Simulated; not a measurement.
# C3H6F2Si: a spread of methods and bases, part 2 of 2

Gaussian basis; the settings change from run to run. The steps go on from the part before.

### 8 rPW86-PBE/ANO-RCC-VTZP

The input, in.yaml:

```yaml
crystal:
  periodic: [false, false, false]
  atoms:
    - {symbol: F, position_ang: [0.621112, -1.756876, 1.378249]}
    - {symbol: C, position_ang: [0.743784, -1.735858, -0.004379]}
    - {symbol: Si, position_ang: [0.102781, -0.086374, -0.644920]}
    - {symbol: F, position_ang: [0.253332, -0.085298, -2.235393]}
    - {symbol: C, position_ang: [0.220451, 1.457591, 0.300962]}
    - {symbol: C, position_ang: [-1.232210, 0.839179, 0.163479]}
    - {symbol: H, position_ang: [1.797025, -1.885312, -0.263437]}
    - {symbol: H, position_ang: [0.174942, -2.575053, -0.417833]}
    - {symbol: H, position_ang: [0.635622, 1.460117, 1.304200]}
    - {symbol: H, position_ang: [0.362947, 2.406018, -0.208198]}
    - {symbol: H, position_ang: [-1.675733, 0.474729, 1.085076]}
    - {symbol: H, position_ang: [-1.926855, 1.432039, -0.423904]}
basis:
  gaussian: {orbitals: ANO-RCC-VTZP}
hamiltonian: {xc: {name: rPW86-PBE}}
output: {forces: true}
```

Launch:

```console
> dft run in.yaml --threads 4 --pin off --events-out ev --progress --plain --max-ram 10444MiB
```

Output:

```text
Functional definition: rPW86-PBE
  name "rPW86-PBE"
  cite "Murray, Lee & Langreth, J. Chem. Theory Comput. 5, 2754 (2009) doi:10.1021/ct900365q"
  cite "Perdew, Burke & Ernzerhof, Phys. Rev. Lett. 77, 3865 (1996) doi:10.1103/PhysRevLett.77.3865"
  parent pbe
  exchange = rpw86_x
  correlation = pbe_c
1754 factors; their error is unknown
mean field evaluation 1: about -16553.6613 eV, gradient 9.2e1 eV
mean field evaluation 2: about -16503.7369 eV, gradient 1.5e2 eV
mean field evaluation 4: about -16571.3611 eV, gradient 2.0e1 eV
mean field evaluation 8: about -16572.1136 eV, gradient 3.5e-1 eV
mean field evaluation 16: about -16572.0623 eV, gradient 3.9e-3 eV
mean field -16572.06232271 eV, -609.0120574122 hartree, gradient 1.1e-5 eV, S^2 0.000000; 0 other end points of the search recorded, 0 dependent functions left out
the calculation of the forces begins
reference -16572.06250534 eV, -609.0120641240 hartree; 28, 28 occupied and 240, 240 virtual orbitals, 1754 factors
Total energy: -16572.06250534 eV, -609.0120641240 hartree
Relativity: scalar
Atom 0 at     0.621112    -1.756876     1.378249 Å, force    -0.080697    -0.050401     1.073833 eV/Å
Atom 1 at     0.743784    -1.735858    -0.004379 Å, force     0.156880    -0.182708    -0.841893 eV/Å
Atom 2 at     0.102781    -0.086374    -0.644920 Å, force     0.025424    -0.196290     0.622181 eV/Å
Atom 3 at     0.253332    -0.085298    -2.235393 Å, force     0.098079     0.023481    -1.137794 eV/Å
Atom 4 at     0.220451     1.457591     0.300962 Å, force     0.247412     0.356440     0.176699 eV/Å
Atom 5 at    -1.232210     0.839179     0.163479 Å, force    -0.451984     0.061059     0.106166 eV/Å
Atom 6 at     1.797025    -1.885312    -0.263437 Å, force     0.092417    -0.032380    -0.029120 eV/Å
Atom 7 at     0.174942    -2.575053    -0.417833 Å, force    -0.034603    -0.087585    -0.040879 eV/Å
Atom 8 at     0.635622     1.460117     1.304200 Å, force     0.043584     0.024327     0.064513 eV/Å
Atom 9 at     0.362947     2.406018    -0.208198 Å, force     0.027339     0.071249    -0.020161 eV/Å
Atom 10 at    -1.675733     0.474729     1.085076 Å, force    -0.056179    -0.016383     0.056359 eV/Å
Atom 11 at    -1.926855     1.432039    -0.423904 Å, force    -0.067671     0.029192    -0.029904 eV/Å
Dipole moment:     0.016044    -0.030646    -0.031386 e Å
```

Run time: 12 s. Hardware: 4 threads of AMD EPYC 7B13, shared host; peak memory 0.62 GiB.

Largest force 1.142 eV/Å, dipole 0.22 D.

### 9 BHLYP/def2-SVPD

This run has a point charge of 0.50 e beside it, D4 dispersion.

Edit in.yaml of step 8 so:

```diff
@@ -16,4 +16,3 @@
 basis:
-  gaussian: {orbitals: ANO-RCC-VTZP}
-hamiltonian: {xc: {name: rPW86-PBE}}
-output: {forces: true}
+  gaussian: {orbitals: def2-SVPD, point_charges: [{charge: 0.50, position_ang: [4.901, 0.018, -0.307]}]}
+hamiltonian: {xc: {name: BHLYP}, dispersion: d4}
```

Same command.

Output:

```text
Functional definition: BHLYP
  name "BHLYP"
  cite "Becke, J. Chem. Phys. 98, 1372 (1993) doi:10.1063/1.464304"
  cite "Becke, Phys. Rev. A 38, 3098 (1988) doi:10.1103/PhysRevA.38.3098"
  cite "Lee, Yang & Parr, Phys. Rev. B 37, 785 (1988) doi:10.1103/PhysRevB.37.785"
  parameter a = 0.5
  exchange = (1 - a)*b88_x + a*exact_x
  correlation = lyp_c
1631 factors; their error is unknown
mean field evaluation 1: about -16501.8878 eV, gradient 5.2e1 eV
mean field evaluation 2: about -16502.2347 eV, gradient 5.1e1 eV
mean field evaluation 4: about -16507.6753 eV, gradient 1.9e0 eV
mean field evaluation 8: about -16507.6837 eV, gradient 2.1e-2 eV
mean field evaluation 16: about -16507.9104 eV, gradient 6.3e-5 eV
mean field -16507.91043604 eV, -606.6545190609 hartree, gradient 6.3e-5 eV, S^2 0.000000; 0 other end points of the search recorded, 0 dependent functions left out
reference -16507.91062965 eV, -606.6545261760 hartree; 28, 28 occupied and 150, 150 virtual orbitals, 1631 factors
Total energy: -16508.20363066 eV, -606.6652937643 hartree
```

Wall time 1.8 s (4 threads of AMD EPYC 7B13, shared host).

### 10 wB97M-V/aug-pcseg-2

Options: atoms shaken by 0.15 Å, the search for lower states set to off.

The input, in.yaml:

```yaml
crystal:
  periodic: [false, false, false]
  atoms:
    - {symbol: F, position_ang: [0.585843, -1.782924, 1.183122]}
    - {symbol: C, position_ang: [0.796501, -1.407143, -0.103112]}
    - {symbol: Si, position_ang: [-0.020982, -0.276578, -0.828710]}
    - {symbol: F, position_ang: [0.083782, -0.145992, -2.141846]}
    - {symbol: C, position_ang: [0.166094, 1.423546, 0.446857]}
    - {symbol: C, position_ang: [-1.212692, 0.646768, 0.049753]}
    - {symbol: H, position_ang: [1.608207, -1.816804, -0.487872]}
    - {symbol: H, position_ang: [0.244644, -2.472156, -0.678822]}
    - {symbol: H, position_ang: [0.747897, 1.566831, 1.293830]}
    - {symbol: H, position_ang: [0.388951, 2.261049, -0.166703]}
    - {symbol: H, position_ang: [-1.504635, 0.441105, 0.998639]}
    - {symbol: H, position_ang: [-1.889834, 1.375131, -0.617967]}
basis:
  gaussian: {orbitals: aug-pcseg-2}
hamiltonian: {xc: {name: wB97M-V}}
scf: {lower_state_search: off}
output: {forces: true}
```

Launched as before.

Output:

```text
Functional definition: wB97M-V
  name "wB97M-V"
  cite "Mardirossian & Head-Gordon, J. Chem. Phys. 144, 214110 (2016) doi:10.1063/1.4952647"
  cite "Becke, J. Chem. Phys. 107, 8554 (1997) doi:10.1063/1.475007"
  cite "Vydrov & Van Voorhis, J. Chem. Phys. 133, 244103 (2010) doi:10.1063/1.3521275"
  # Of w^i u^j: cxij and so on, Table III.
  parameter omega = 0.3/bohr
  parameter cx = 0.15
  parameter cx01 = 1.007
  parameter cx10 = 0.259
  parameter css00 = 0.443
  parameter css04 = -1.437
  parameter css10 = -4.535
  parameter css20 = -3.390
  parameter css43 = 4.278
  parameter cos00 = 1.000
  parameter cos10 = 1.358
  parameter cos20 = 2.924
  parameter cos21 = -8.812
  parameter cos60 = -1.390
  parameter cos61 = 9.142
  parameter b = 6.0
  parameter c = 0.01
  gx(w, u) = 1 - cx + cx01*u + cx10*w
  gss(w, u) = css00 + css04*u^4 + css10*w + css20*w^2 + css43*w^4*u^3
  gos(w, u) = cos00 + cos10*w + (cos20 + cos21*u)*w^2 + (cos60 + cos61*u)*w^6
  exchange = spin_sum(e_x_unif_sr(omega)*gx(b97_w, b97_u_x)) + cx*exact_x_sr(omega) + exact_x_lr(omega)
  correlation = spin_sum(e_c_pw_mod_same_spin*gss(b97_w, b97_u_same))
      + integral(e_c_pw_mod_opposite_spin*gos(b97_w_opposite, b97_u_opposite)) + vv10(b, c)
these checks for a lower state are left out or cut short: stability, starts, cluster_reference, orbital_swaps, neighbouring_geometries, increment
1709 factors; their error is unknown
729 factors; integrals over basis functions are off by at most 3.3e-5 eV
mean field evaluation 1: about -16505.3588 eV, gradient 6.4e1 eV
mean field evaluation 2: about -16506.3500 eV, gradient 5.8e1 eV
mean field evaluation 4: about -16514.2378 eV, gradient 3.0e0 eV
mean field evaluation 8: about -16514.2622 eV, gradient 9.8e-2 eV
mean field evaluation 16: about -16514.2558 eV, gradient 2.2e-4 eV
mean field -16514.25578591 eV, -606.8877063676 hartree, gradient 5.3e-6 eV, S^2 0.000000; 0 other end points of the search recorded, 0 dependent functions left out
the calculation of the forces begins
reference -16514.25588368 eV, -606.8877099604 hartree; 28, 28 occupied and 390, 390 virtual orbitals, 1709 factors
Total energy: -16514.25588368 eV, -606.8877099604 hartree
Atom 0 at     0.585843    -1.782924     1.183122 Å, force     0.322894     0.854314     1.192893 eV/Å
Atom 1 at     0.796501    -1.407143    -0.103112 Å, force    -0.415476   -11.125672     3.073197 eV/Å
Atom 2 at    -0.020982    -0.276578    -0.828710 Å, force    -4.709378     7.979993    18.072723 eV/Å
Atom 3 at     0.083782    -0.145992    -2.141846 Å, force     1.768326     1.597509   -20.787989 eV/Å
Atom 4 at     0.166094     1.423546     0.446857 Å, force    -0.431627    -1.850783    -5.077810 eV/Å
Atom 5 at    -1.212692     0.646768     0.049753 Å, force    -0.530369     4.184538    -1.544072 eV/Å
Atom 6 at     1.608207    -1.816804    -0.487872 Å, force     4.852274    -0.740476    -1.097212 eV/Å
Atom 7 at     0.244644    -2.472156    -0.678822 Å, force     0.369653     2.216857     0.667733 eV/Å
Atom 8 at     0.747897     1.566831     1.293830 Å, force     0.050617    -0.843503     2.172717 eV/Å
Atom 9 at     0.388951     2.261049    -0.166703 Å, force    -0.272313     0.771561    -0.771018 eV/Å
Atom 10 at    -1.504635     0.441105     0.998639 Å, force    -2.194554    -1.295728     2.216850 eV/Å
Atom 11 at    -1.889834     1.375131    -0.617967 Å, force     1.189953    -1.748609     1.881989 eV/Å
Dipole moment:     0.015661    -0.406992    -0.472235 e Å
Checks for a lower state left out: stability, starts, cluster_reference, orbital_swaps, neighbouring_geometries, increment
```

Wall time 20 s (4 threads of AMD EPYC 7B13, shared host); peak memory 2.5 GiB.

Largest force 20.924 eV/Å, dipole 3.00 D.

### 11 All runs side by side

| level | charge | multiplicity | geometry | functions | energy (eV) | time |
| --- | --- | --- | --- | --- | --- | --- |
| revPBE0/ANO-RCC-VTZP | 1 | 2 | shaken | 268 | -16531.688 | 11 s |
| LC-wPBE/def2-TZVPP | 1 | 2 | relaxed | 281 | -16507.823 | 16 s |
| r2SCAN/def2-mTZVP | 0 | 1 | relaxed | 135 | -16518.925 | 1.7 s |
| r2SCAN0/def2-TZVPP | 0 | 1 | relaxed | 281 | -16518.824 | 3 s |
| B97M-V/6-31G* | 0 | 1 | shaken | 106 | -16515.625 | 2.6 s |
| B3LYP/6-31++G** | 0 | 3 | relaxed | 154 | -16515.651 | 13 s |
| rPW86-PBE/ANO-RCC-VTZP | 0 | 1 | relaxed | 268 | -16572.063 | 12 s |
| BHLYP/def2-SVPD | 0 | 1 | relaxed, point charge | 178 | -16508.204 | 1.8 s |
| wB97M-V/aug-pcseg-2 | 0 | 1 | shaken | 418 | -16514.256 | 20 s |

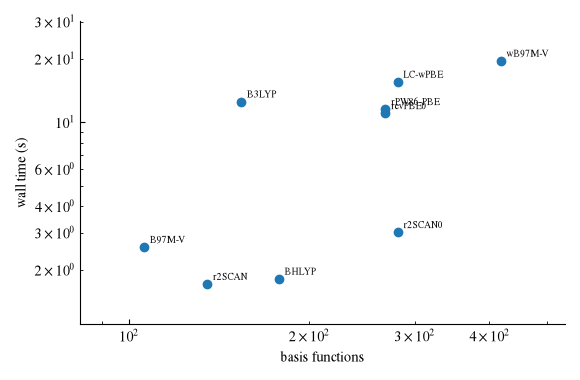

Wall time against the number of basis functions (shared host).

### 12 Results

The summary covers parts 1 to 2.

```
                                         quantity                      value
                                             runs                          9
                                         quickest   r2SCAN/def2-mTZVP, 1.7 s
                                          slowest  wB97M-V/aug-pcseg-2, 20 s
spread of total energies, same state and geometry                    53.2 eV
                  dipole, same state and geometry             0.22 to 0.29 D
```

What this shows: wB97M-V/aug-pcseg-2 took 11 times as long as r2SCAN/def2-mTZVP. The jobs differ in tasks and options as well as level. The totals spread over 53 eV; they can't be compared across methods or bases. Some of these runs are scalar-relativistic and others not, which shifts the totals of all-electron atoms past neon by several eV an atom and more; core potentials, where a basis has them, take the core out of the total altogether. At the PBE0-D4/def2-TZVP geometry and in the same state, the sound runs without point charges leave forces up to 1.14 eV/Å (rPW86-PBE/ANO-RCC-VTZP), against 20.9 eV/Å where the atoms were moved.
